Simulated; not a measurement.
NH₃: geometry relaxation

System: NH₃.
Method: RKS PBE0-D4/def2-TZVP.

Figures and captions count atoms from 1; the log counts them from 0 in places.

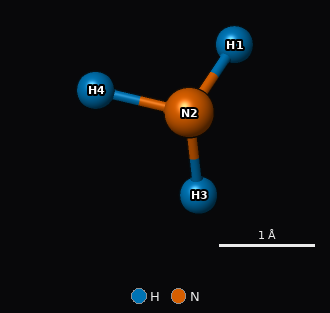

The structure as given in the input (ball-and-stick view, seen at a tilt; atoms are numbered from 1 in the order of the input). Bond lengths as drawn: H–N 1.01 Å.

Input:
```yaml
crystal:
  periodic: [false, false, false]
  atoms:
    - {symbol: H, position_ang: [1.913624, 0.024136, -1.842447]}
    - {symbol: N, position_ang: [0.938041, 0.295905, -1.853978]}
    - {symbol: H, position_ang: [0.468597, -0.307744, -2.518218]}
    - {symbol: H, position_ang: [0.888468, 1.240346, -2.216085]}
basis:
  gaussian: {orbitals: def2-TZVP}
hamiltonian: {xc: pbe0, dispersion: d4}
relax: {f_tol: 0.005, max_steps: 200}
```

Launch command:
```bash
dft run in.yaml --threads 8 --pin off --events-out ev --progress --plain --max-ram 19148MiB
```

Output:
```
Functional definition: PBE0
  name "PBE0"
  cite "Adamo & Barone, J. Chem. Phys. 110, 6158 (1999) doi:10.1063/1.478522"
  cite "Perdew, Burke & Ernzerhof, Phys. Rev. Lett. 77, 3865 (1996) doi:10.1103/PhysRevLett.77.3865"
  parent pbe
  parameter a = 0.25
  parameter kappa = 0.804
  parameter beta = 0.06672455060314922
  exchange = (1 - a)*pbe_x(kappa = kappa, mu = beta*pi^2/3) + a*exact_x
  correlation = pbe_c(beta = beta)
287 factors; their error is unknown
mean field evaluation 1: about -1532.4592 eV, gradient 5.4e1 eV
mean field evaluation 2: about -1528.0140 eV, gradient 6.8e1 eV
mean field evaluation 4: about -1537.8008 eV, gradient 1.4e-1 eV
mean field evaluation 8: about -1537.7991 eV, gradient 2.2e-1 eV
mean field -1537.79912818 eV, -56.5130756027 hartree, gradient 6.2e-5 eV, S^2 0.000000; 0 other end points of the search recorded, 0 dependent functions left out
the calculation of the forces begins
reference -1537.79914448 eV, -56.5130762019 hartree; 5, 5 occupied and 44, 44 virtual orbitals, 287 factors
relax step   1: F+E_penalty+E_count = -1537.80824073 eV  Δ(F+E_penalty+E_count) = +0.000e0 eV  max|allowed force component| = 3.560e-2 eV/Å  Δτ_max = 0.0000 Å  (21 SCF iters, accepted)
these checks for a lower state are left out or cut short: starts, cluster_reference, orbital_swaps, neighbouring_geometries, increment
287 factors; their error is unknown
mean field evaluation 16: about -1537.8010 eV, gradient 6.9e-5 eV
mean field -1537.79927086 eV, -56.5130808462 hartree, gradient 8.6e-6 eV, S^2 0.000000; 0 other end points of the search recorded, 0 dependent functions left out
the calculation of the forces begins
reference -1537.79928715 eV, -56.5130814449 hartree; 5, 5 occupied and 44, 44 virtual orbitals, 287 factors
relax step   2: F+E_penalty+E_count = -1537.80838301 eV  Δ(F+E_penalty+E_count) = -1.423e-4 eV  max|allowed force component| = 2.073e-2 eV/Å  Δτ_max = 0.0019 Å  (26 SCF iters, accepted)
these checks for a lower state are left out or cut short: starts, cluster_reference, orbital_swaps, neighbouring_geometries, increment
287 factors; their error is unknown
mean field -1537.79931069 eV, -56.5130823102 hartree, gradient 8.6e-6 eV, S^2 0.000000; 0 other end points of the search recorded, 0 dependent functions left out
the calculation of the forces begins
reference -1537.79932698 eV, -56.5130829085 hartree; 5, 5 occupied and 44, 44 virtual orbitals, 287 factors
relax step   3: F+E_penalty+E_count = -1537.80842508 eV  Δ(F+E_penalty+E_count) = -4.207e-5 eV  max|allowed force component| = 8.547e-3 eV/Å  Δτ_max = 0.0015 Å  (25 SCF iters, accepted)
these checks for a lower state are left out or cut short: starts, cluster_reference, orbital_swaps, neighbouring_geometries, increment
287 factors; their error is unknown
mean field evaluation 32: about -1537.7993 eV, gradient 4.9e-5 eV
mean field -1537.79931117 eV, -56.5130823279 hartree, gradient 8.6e-6 eV, S^2 0.000000; 0 other end points of the search recorded, 0 dependent functions left out
the calculation of the forces begins
reference -1537.79932745 eV, -56.5130829261 hartree; 5, 5 occupied and 44, 44 virtual orbitals, 287 factors
relax step   4: F+E_penalty+E_count = -1537.80842717 eV  Δ(F+E_penalty+E_count) = -2.086e-6 eV  max|allowed force component| = 1.662e-3 eV/Å  Δτ_max = 0.0004 Å  (25 SCF iters, accepted)
```

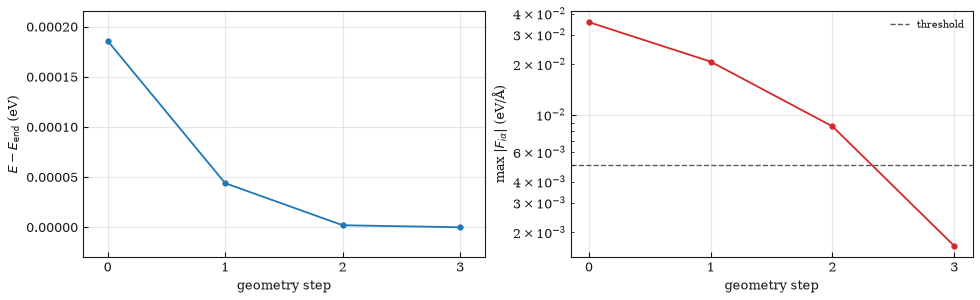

Progress of the relaxation, step by step (the first geometry is step 0 here and step 1 in the log). After 3 geometry steps the energy has fallen by next to nothing (0.0 eV). Largest force component: 0.036 eV/Å at the start, 0.0017 eV/Å at the end. The atoms keep their places after the best rigid fit (all moves are under 0.005 Å).

```
287 factors; their error is unknown
mean field -1537.79931117 eV, -56.5130823279 hartree, gradient 8.6e-6 eV, S^2 0.000000; 1 other end points of the search recorded, 0 dependent functions left out
the calculation of the forces begins
reference -1537.79932745 eV, -56.5130829261 hartree; 5, 5 occupied and 44, 44 virtual orbitals, 287 factors
Total energy: -1537.80844345 eV, -56.5134179327 hartree
Atom 0 at     1.913058     0.026524    -1.843624 Å, force    -0.001662     0.000394    -0.000128 eV/Å
Atom 1 at     0.936599     0.294566    -1.851312 Å, force     0.000692     0.000272    -0.001470 eV/Å
Atom 2 at     0.468807    -0.306183    -2.518879 Å, force     0.000883     0.000994     0.001033 eV/Å
Atom 3 at     0.890267     1.237736    -2.216914 Å, force     0.000086    -0.001659     0.000564 eV/Å
Dipole moment:     0.144616     0.023262    -0.320768 e Å
```

Trajectory as extended XYZ (Å, eV, eV/Å), 4 frames, from step=1 to step=4:
```
4
Properties=species:S:1:pos:R:3:forces:R:3 step=1 energy=-1537.80824
H     1.9136    0.0241   -1.8424   -0.0157   0.0345  -0.0104
N     0.9380    0.2959   -1.8540   -0.0137  -0.0356   0.0118
H     0.4686   -0.3077   -2.5182    0.0073   0.0306   0.0069
H     0.8885    1.2403   -2.2161    0.0221  -0.0295  -0.0083
4
Properties=species:S:1:pos:R:3:forces:R:3 step=2 energy=-1537.80838
H     1.9132    0.0255   -1.8430    0.0037   0.0126  -0.0053
N     0.9374    0.2952   -1.8529   -0.0125  -0.0207   0.0185
H     0.4687   -0.3068   -2.5184   -0.0007   0.0081  -0.0037
H     0.8894    1.2387   -2.2164    0.0096   0.0000  -0.0095
4
Properties=species:S:1:pos:R:3:forces:R:3 step=3 energy=-1537.80842
H     1.9130    0.0265   -1.8435    0.0052  -0.0011  -0.0012
N     0.9368    0.2946   -1.8517   -0.0038  -0.0004   0.0085
H     0.4688   -0.3062   -2.5188   -0.0018  -0.0028  -0.0045
H     0.8902    1.2377   -2.2168    0.0004   0.0044  -0.0029
4
Properties=species:S:1:pos:R:3:forces:R:3 step=4 energy=-1537.80843
H     1.9131    0.0265   -1.8436   -0.0017   0.0004  -0.0001
N     0.9366    0.2946   -1.8513    0.0007   0.0003  -0.0015
H     0.4688   -0.3062   -2.5189    0.0009   0.0010   0.0010
H     0.8903    1.2377   -2.2169    0.0001  -0.0017   0.0006
```

Summary:

```json
{"quantity": "outcome", "value": "converged"}
{"quantity": "total energy", "value": "−1537.8084 eV"}
{"quantity": "mean-field energy", "value": "−1537.7993 eV"}
{"quantity": "dispersion energy", "value": "−0.0091 eV"}
{"quantity": "SCF solution under orbital rotations", "value": "stable"}
{"quantity": "largest force (length of the vector) at the end", "value": "0.002 eV/Å"}
{"quantity": "dipole moment", "value": "1.69 D"}
{"quantity": "hardware", "value": "8 threads of AMD EPYC, 31 GiB of memory available, shared host"}
{"quantity": "peak memory", "value": "0.61 GiB"}
```

Timing: the PBE0-D4/def2-TZVP relaxation behind this (4 atoms in its input) needed 0.35 s of wall time on 8 threads of AMD EPYC 9R45. The machine was shared, and the program was a development build.
